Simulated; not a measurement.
## Geometry relaxation of CoO (part 1 of 2)

The run: geometry relaxation of CoO (P6₃mc, 8 atoms in the cell). Method and program: DFT PBE, scalar-relativistic, plane waves, PAW, spin-polarised.

The structure derives from a Materials Project entry. It belongs to a series of runs on one base structure; here: 0 of 4 O sites taken by Te, cell and atoms relaxed. Figures and captions count atoms from 1; the log counts them from 0 in places.

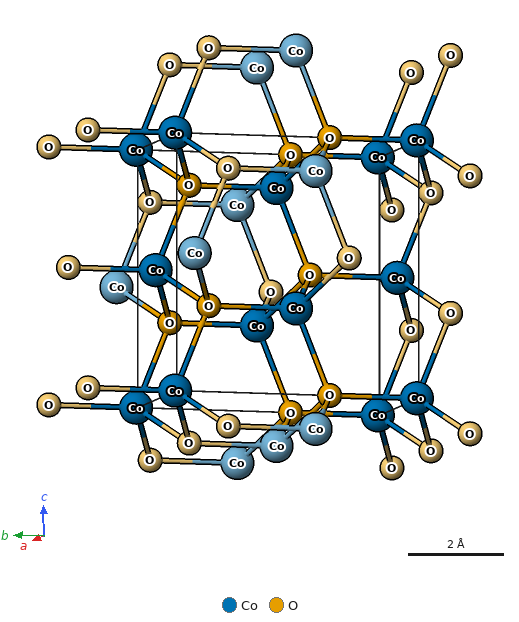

The starting structure (ball-and-stick view of the cell of the calculation, seen at an oblique angle; neighbours outside the cell are drawn fainter).

Input:
```yaml
crystal:
  lattice:
    - [1.5836931867, 2.743037063, 0.0]
    - [0.0, 0.0, 5.2885020452]
    - [4.7510795601, -2.7430370629, 0.0]
  atoms:
    - { symbol: Co, position: [0.5, 0.0071360799, 0.5], spin: -2.32 }
    - { symbol: Co, position: [0.0, 0.0071360799, 0.0], spin: -2.32 }
    - { symbol: Co, position: [0.5, 0.5071360996, 0.8333333333], spin: 2.32 }
    - { symbol: Co, position: [0.0, 0.5071360996, 0.3333333333], spin: 2.32 }
    - { symbol: O, position: [0.5, 0.367864301, 0.5], spin: 0.17 }
    - { symbol: O, position: [0.0, 0.367864301, 0.0], spin: 0.17 }
    - { symbol: O, position: [0.5, 0.8678645195, 0.8333333333], spin: -0.17 }
    - { symbol: O, position: [0.0, 0.8678645195, 0.3333333333], spin: -0.17 }
basis:
  ecutwfc: 420
kpoints:
  mp_grid: { grid: [10, 6, 6] }
hamiltonian:
  xc: pbe
scf:
  occupations: { method: gaussian, width: 0.1 }
output:
  forces: true
  stress: true
  eigenvalues: true
  populations: true
magnetization:
  spin_polarized: true
relax:
  adjacent_minimum: "off"
  f_tol: 0.015
  max_steps: 60
  cell: { stress_tol: 0.15 }
```

Launch command:
```bash
dft run input.yaml --threads 1 --pin off --max-ram 2560MiB --backend cpu --events-out ev --progress --plain --runs-dir out
```

The program's output:
```
Engine: dft, x86_64-unknown-linux-gnu
Pseudopotentials: kind: paw
Pseudopotential: Co, paw, valence charge 17, recommended cutoff 420 eV (normal), Co.paw
Pseudopotential: O, paw, valence charge 6, recommended cutoff 420 eV (normal), O.paw
Functional definition: PBE
  parameter kappa = 0.804
  parameter beta = 0.06672455060314922
  exchange = pbe_x(kappa = kappa, mu = beta*pi^2/3)
  correlation = pbe_c(beta = beta)
Crystal: 8 atoms, lattice volume = 91.896 Å³
Basis set: ecut = 420 eV, 1801 PW (Γ), exchange–correlation on 48×72×80 points (8 copies of the dense FFT grid, shifted against one another)
Bands: 62, of which v1, the nominal top of the filled ones, is band 46 counted from 1 (45 counted from 0)
Symmetry: 4 space group operations
Space group: P3m1 (ITA 156), of the structure as read, at distance tolerance 4.5e-5 Å
Magnetic group: BNS 186.206 (UNI 1436), of the structure as read, at distance tolerance 4.5e-5 Å
k-points: 120 of 360 (time reversal used)
Non-local potential: Co, projectors of the file, l = 0: 3, l = 1: 2, l = 2: 3, l = 3: 1
Non-local potential: O, projectors of the file, l = 0: 2, l = 1: 2, l = 2: 1
PAW form: soft (Blöchl's): semilocal exchange-correlation on the pseudo side does not see the compensation charge
PAW one-centre angular grid: Co, 590 points (default); XC on 64 Gauss nodes
PAW one-centre angular grid: O, 110 points (default); XC on 64 Gauss nodes
Initial density: superposition of atomic densities (chi_scale 0.1, normalization cell, long waves kept (reshape's long-wave potential 0.00 eV rms))
Starting moments: Σ|m| = 9.96 μB on 8 of 8 sites
Starting magnetic order: altermagnet, g-wave, bulk spin-momentum locking; spin-degenerate planes through Γ normal to [0 0 1], [0 1 0] of the run's lattice
Initial wavefunctions: pseudopotential atomic-orbital guess
Functional: x = pbe(κ = 0.804, μ = 0.2195149727645171), c = pbe(β = 0.06672455060314922)
SCF iter   1: F=—  HF=-22763.210811 eV  |F-HF|=—  |Δ(HF+E_count)|=         —  Δρ=1.02e-1 (↑1.02e-1 ↓1.02e-1)  dr2=2.84e1  dr2_m=2.73e-1  M=-0.002 μB ∫|m|=8.905 μB  β_m=0.30  ethr=3.10e-3  ⟨swp⟩=5.2  Hψ=48421  notcnv=0  defer=394
Mixer restart at iter 1: flushing history
preconditioner: auto → Kerker (q_TF=auto, 2.729 Å⁻¹)  [metal: Δε(μ)=0.006 eV  Ē_g=10.613 eV  σ=0.100 eV  W_gap=0.03  n_scr=38 (ndim 8)  ℏωp=30.0 eV  f_vac=0.000  D(μ)=11.33/eV (n_scr^D=162)]
spin=Collinear: Kerker preconditioning applied to the charge; magnetization (m = ρ↑ − ρ↓) channel mixes plain (no charge-response kernel on spin).
SCF iter   2: F=—  HF=-22764.085780 eV  |F-HF|=—  |Δ(HF+E_count)|=   8.75e-1  Δρ=4.25e-2 (↑4.25e-2 ↓4.24e-2)  dr2=5.64e0  dr2_m=1.60e-1  M=0.001 μB ∫|m|=9.046 μB  β_m=0.39  ethr=3.10e-3  ⟨swp⟩=3.0  Hψ=31550  notcnv=0  defer=2078
SCF iter   3: F=—  HF=-22767.088639 eV  |F-HF|=—  |Δ(HF+E_count)|=    3.00e0  Δρ=2.15e-2 (↑2.15e-2 ↓2.15e-2)  dr2=9.63e-1  dr2_m=8.43e-2  M=-0.000 μB ∫|m|=9.219 μB  β_m=0.64  ethr=3.10e-3  ⟨swp⟩=2.1  Hψ=21826  notcnv=0  defer=2098
SCF iter   4: F=—  HF=-22769.400986 eV  |F-HF|=—  |Δ(HF+E_count)|=    2.31e0  Δρ=1.64e-2 (↑1.63e-2 ↓1.64e-2)  dr2=4.71e-1  dr2_m=6.15e-2  M=0.000 μB ∫|m|=9.554 μB  β_m=0.82  ethr=1.05e-3  ⟨swp⟩=2.1  Hψ=23850  notcnv=0  defer=2108
SCF iter   5: F=—  HF=-22769.761602 eV  |F-HF|=—  |Δ(HF+E_count)|=   3.61e-1  Δρ=8.44e-3 (↑8.44e-3 ↓7.70e-3)  dr2=1.12e-1  dr2_m=3.00e-2  M=-0.002 μB ∫|m|=9.928 μB  β_m=0.91  ethr=5.12e-4  ⟨swp⟩=2.0  Hψ=22745  notcnv=0  defer=2108
SCF iter   6: F=—  HF=-22769.812361 eV  |F-HF|=—  |Δ(HF+E_count)|=         —  Δρ=4.99e-3 (↑4.99e-3 ↓4.08e-3)  dr2=4.19e-2  dr2_m=1.37e-3  M=0.005 μB ∫|m|=10.142 μB  β_m=0.91  ethr=1.22e-4  ⟨swp⟩=2.2  Hψ=26873  notcnv=0  defer=2144
Mixer restart at iter 6: flushing history
SCF iter   7: F=—  HF=-22769.822001 eV  |F-HF|=—  |Δ(HF+E_count)|=   9.64e-3  Δρ=4.95e-3 (↑3.64e-3 ↓4.95e-3)  dr2=3.12e-2  dr2_m=7.08e-4  M=-0.008 μB ∫|m|=10.129 μB  β_m=0.72  ethr=4.55e-5  ⟨swp⟩=2.0  Hψ=27372  notcnv=0  defer=2144
SCF iter   8: F=—  HF=-22769.812548 eV  |F-HF|=—  |Δ(HF+E_count)|=   9.45e-3  Δρ=1.10e-3 (↑1.10e-3 ↓6.44e-4)  dr2=2.03e-3  dr2_m=7.43e-5  M=0.002 μB ∫|m|=10.134 μB  β_m=0.71  ethr=3.40e-5  ⟨swp⟩=2.0  Hψ=29189  notcnv=0  defer=2144
SCF iter   9: F=—  HF=-22769.812577 eV  |F-HF|=—  |Δ(HF+E_count)|=   2.96e-5  Δρ=3.82e-4 (↑3.62e-4 ↓3.82e-4)  dr2=4.50e-4  dr2_m=2.42e-6  M=-0.001 μB ∫|m|=10.136 μB  β_m=0.67  ethr=2.20e-6  ⟨swp⟩=2.6  Hψ=24261  notcnv=0  defer=2144
SCF iter  10: F=—  HF=-22769.812659 eV  |F-HF|=—  |Δ(HF+E_count)|=   8.14e-5  Δρ=3.03e-4 (↑3.03e-4 ↓2.97e-4)  dr2=1.77e-4  dr2_m=1.71e-6  M=0.000 μB ∫|m|=10.136 μB  β_m=0.75  ethr=4.89e-7  ⟨swp⟩=2.0  Hψ=24210  notcnv=0  defer=2142
SCF iter  11: F=—  HF=-22769.812727 eV  |F-HF|=—  |Δ(HF+E_count)|=   6.86e-5  Δρ=1.24e-4 (↑1.24e-4 ↓1.23e-4)  dr2=4.92e-5  dr2_m=1.34e-7  M=-0.000 μB ∫|m|=10.137 μB  β_m=0.79  ethr=1.93e-7  ⟨swp⟩=2.3  Hψ=20629  notcnv=0  defer=2144
SCF iter  12: F=—  HF=-22769.812477 eV  |F-HF|=—  |Δ(HF+E_count)|=   2.50e-4  Δρ=6.49e-5 (↑6.49e-5 ↓4.92e-5)  dr2=1.24e-5  dr2_m=2.43e-7  M=0.000 μB ∫|m|=10.138 μB  β_m=0.90  ethr=5.34e-8  ⟨swp⟩=2.0  Hψ=22072  notcnv=0  defer=2144
SCF iter  13: F=—  HF=-22769.812484 eV  |F-HF|=—  |Δ(HF+E_count)|=   6.61e-6  Δρ=2.18e-5 (↑2.18e-5 ↓1.79e-5)  dr2=1.50e-6  dr2_m=1.09e-8  M=0.000 μB ∫|m|=10.139 μB  β_m=0.90  ethr=1.35e-8  ⟨swp⟩=2.0  Hψ=20896  notcnv=0  defer=2144
SCF iter  14: F=—  HF=-22769.812484 eV  |F-HF|=—  |Δ(HF+E_count)|=   4.27e-7  Δρ=6.89e-6 (↑4.69e-6 ↓6.89e-6)  dr2=6.86e-8  dr2_m=7.82e-9  M=0.000 μB ∫|m|=10.139 μB  β_m=0.95  ethr=1.63e-9  ⟨swp⟩=2.0  Hψ=21011  notcnv=0  defer=2144
SCF iter  15: F=—  HF=-22769.812484 eV  |F-HF|=—  |Δ(HF+E_count)|=   5.21e-8  Δρ=6.88e-6 (↑4.80e-6 ↓6.88e-6)  dr2=9.96e-8  dr2_m=1.52e-9  M=-0.000 μB ∫|m|=10.139 μB  β_m=0.95  ethr=7.46e-11  ⟨swp⟩=1.0  Hψ=15272  notcnv=0  defer=2144
SCF iter  16: F=-22769.812484 eV  HF=-22769.812484 eV  |F-HF|=1.13e-10  |Δ(HF+E_count)|=   6.85e-9  Δρ=1.18e-6 (↑1.18e-6 ↓6.52e-7)  dr2=2.35e-9  dr2_m=1.12e-10  M=0.000 μB ∫|m|=10.139 μB  ethr=7.46e-11  ⟨swp⟩=8.0  Hψ=64082  notcnv=0
SCF 1 converged in 16 iterations: F = -22769.812484 eV  dr2 = 2.35e-9
  greatest PAW one-centre occupation: 1.003 electrons in one spin orbital (limit 2), on the Co atom at site 3 (counted from 0), in its partial waves of l = 1
relax step   1: F+E_penalty+E_count = -22769.81248405 eV  Δ(F+E_penalty+E_count) = +0.000e0 eV  max|allowed force component| = 5.247e-3 eV/Å  Δτ_max = 0.0000 Å  P = -0.077 GPa  Ω = 91.896 Å³  (16 SCF iters, dr2 threshold 1.00e-7 eV, accepted)
Initial density: handed on by an earlier stage of this run
Starting moments: Σ|m| = 9.96 μB on 8 of 8 sites; this step starts from the density that it was given
Initial wavefunctions: pseudopotential atomic-orbital guess (no wavefunctions were taken with the density)
iter 1 solved again at ethr=9.00e-8 eV; its pass at ethr=3.10e-3 eV (dr2=8.28e-5 eV) is discarded
SCF iter   1: F=—  HF=-22769.812475 eV  |F-HF|=—  |Δ(HF+E_count)|=         —  Δρ=7.85e-7 (↑7.85e-7 ↓7.42e-7)  dr2=1.74e-9  dr2_m=3.88e-11  M=-0.000 μB ∫|m|=10.139 μB  β_m=0.65  ethr=9.00e-8  ⟨swp⟩=3.2  Hψ=87849  notcnv=0
eigensolver tolerance schedule: the retry pair's looser diagonalisation over-reported the residual by 47532.23 of it (diagonalisation noise at an unbounded share of the residual, at the tolerance the schedule requests for it); recorded, not acted on — ethr = c·dr2/N_el stays at c = 1.0e-1
preconditioner: auto → Resta (q_TF=auto, 2.729 Å⁻¹)  ε∞=8.4  [insulator: Δε(μ)=0.142 eV  Ē_g=11.000 eV  σ=0.100 eV  W_gap=0.69  n_scr=38 (ndim 8)  ℏωp=30.0 eV  f_vac=0.041  D(μ)=1.13/eV (n_scr^D=4)  ε∞_Penn≈8.4]
spin=Collinear: Resta preconditioning applied to the charge; magnetization (m = ρ↑ − ρ↓) channel mixes plain (no charge-response kernel on spin).
SCF iter   2: F=—  HF=-22769.812484 eV  |F-HF|=—  |Δ(HF+E_count)|=   9.02e-6  Δρ=7.34e-7 (↑7.34e-7 ↓5.52e-7)  dr2=8.49e-10  dr2_m=6.83e-11  M=-0.000 μB ∫|m|=10.139 μB  β_m=0.50  ethr=1.89e-12  ⟨swp⟩=3.4  Hψ=37273  notcnv=0
SCF iter   3: F=—  HF=-22769.812484 eV  |F-HF|=—  |Δ(HF+E_count)|=  8.00e-11  Δρ=3.79e-7 (↑3.79e-7 ↓2.97e-7)  dr2=3.52e-10  dr2_m=1.45e-11  M=-0.000 μB ∫|m|=10.139 μB  β_m=0.72  ethr=1.00e-12  ⟨swp⟩=2.2  Hψ=19442  notcnv=0
SCF iter   4: F=—  HF=-22769.812484 eV  |F-HF|=—  |Δ(HF+E_count)|=  2.91e-10  Δρ=1.90e-7 (↑1.77e-7 ↓1.90e-7)  dr2=7.60e-11  dr2_m=2.76e-12  M=-0.000 μB ∫|m|=10.139 μB  β_m=0.68  ethr=1.00e-12  ⟨swp⟩=2.7  Hψ=46915  notcnv=0
SCF iter   5: F=-22769.812484 eV  HF=-22769.812484 eV  |F-HF|=6.55e-11  |Δ(HF+E_count)|=  3.64e-11  Δρ=1.59e-7 (↑1.59e-7 ↓1.23e-7)  dr2=7.96e-11  dr2_m=4.18e-12  M=0.000 μB ∫|m|=10.139 μB  ethr=1.00e-12  ⟨swp⟩=2.0  Hψ=41351  notcnv=0
SCF 2 converged in 5 iterations: F = -22769.812484 eV  dr2 = 7.96e-11
  greatest PAW one-centre occupation: 1.003 electrons in one spin orbital (limit 2), on the Co atom at site 1 (counted from 0), in its partial waves of l = 1
relax step   2: F+E_penalty+E_count = -22769.81248405 eV  Δ(F+E_penalty+E_count) = -8.513e-10 eV  max|allowed force component| = 5.239e-3 eV/Å  Δτ_max = 0.0000 Å  P = -0.077 GPa  Ω = 91.896 Å³  stress off target by 9.49e-2 GPa  SCF on the basis re-selected at this cell (its energy is not comparable with the rows above)  (5 SCF iters)
```

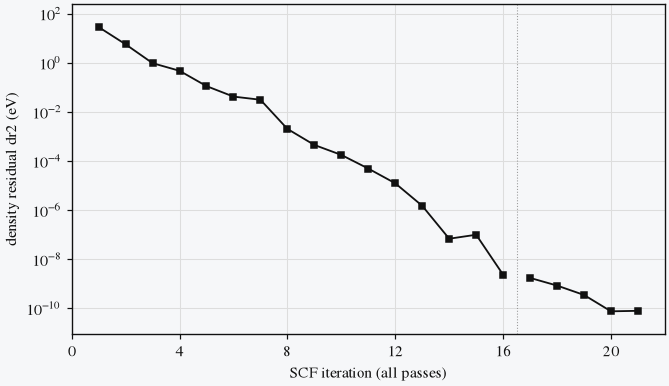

Convergence of the self-consistent field: density residual dr2 against the SCF iteration. The dotted lines part the SCF passes of the relaxation: geometry steps, rejected trials and re-solves on a re-selected basis. The passes take 16 and 5 iterations.

```
basis re-selected at this cell: Δ(F+E_penalty+E_count) = -8.513e-10 eV, ΔP = -0.000 GPa vs the last step (what re-selecting the basis moved, of the pressure what is left beyond the Pulay correction that the steps carried, after the strain that the cell walked since its last selection, with what the two solves' SCF thresholds leave and, on support functions, any second-order correction that the steps lacked; it is no measure of the basis error at this ecutwfc). This SCF's stress stands 9.49e-2 GPa from its target on what of the cell is left free (relax.cell.stress_tol is 1.50e-1 GPa) and its largest allowed force component is 5.24e-3 eV/Å (relax.f_tol is 1.50e-2 eV/Å): within both
WARN: an SCF from antiferromagnetic starting moments (-2.32, 2.32, -2.32, 2.32, 0.17, 0.17, -0.17, -0.17 Bohr magnetons, atom by atom) was not made, by what the run has read of turns of its moments that order reads lower: the deck asks for what bars it, or types moments that do (magnetization.spin_polarized, in the input reference, names some of the keys), or the run goes by scf.lower_state_search: light, the default, which as a rule tries one only behind a close that has lost an order of both signs, or on which an open d or half-filled 4f shell of a PAW file has lost a moment that was set nearer to Hund's than to what is left; or, under a Hubbard U, one that names an f shell that the input leaves bare beside given moments, or a larger moment for a shell of low spin that is given one. standard, with a start from the atoms, tries one behind each close (in a relaxation, ahead of its steps or at their end). To set out from that order, type those moments (crystal.atoms[].spin; where shells were raised to Hund's moment, beside crystal.symmetry.detect: false) under scf.lower_state_search: light. The bands of the close that named these starting moments, or of the one ahead of a search that led to it (under cold or Methfessel-Paxton smearing those of the Gaussian ahead of it) read a cost of -216.72 meV for the turn to them, carried on from a small turn (-216.72 by the pairs of d shells alone)
SCF converged after 5 iterations
Magnetization: 0.0000 μB (46.0000 up, 46.0000 down)
Absolute magnetization: 10.1385 μB (∫|ρ↑−ρ↓|, with the PAW one-centre terms)
Spin contamination: 5.1328 ħ² per cell (⟨S²⟩ above its minimum at these occupations)
Per-site moments (μB) at R_I (Å): [(-2.1100646618820083, 0.7869311732075919), (-2.1100646618820074, 0.7869311732075919), (2.1100660325729708, 0.7869316068912021), (2.1100660325729708, 0.7869316068912021), (0.15558863674774098, 0.7869311732075919), (0.15558863674774107, 0.7869311732075919), (-0.15558907744699182, 0.7869316068912021), (-0.155589077446992, 0.7869316068912021)]
Free energy (F): -22769.812484 eV
Harris-Foulkes:  -22769.812484 eV  (|F-HF|=6.55e-11)
Internal energy: -22769.806835 eV  (E = F + TS)
E sigma→0 (E₀):  -22769.809659 eV
```

Run time: the PBE cell relaxation behind this (8 atoms in its input) needed 5.1 min (wall time) on one thread of AMD EPYC 7R43 (Zen 3), with a peak memory of 1.2 GiB. The host was shared with other jobs. The program was a development build.
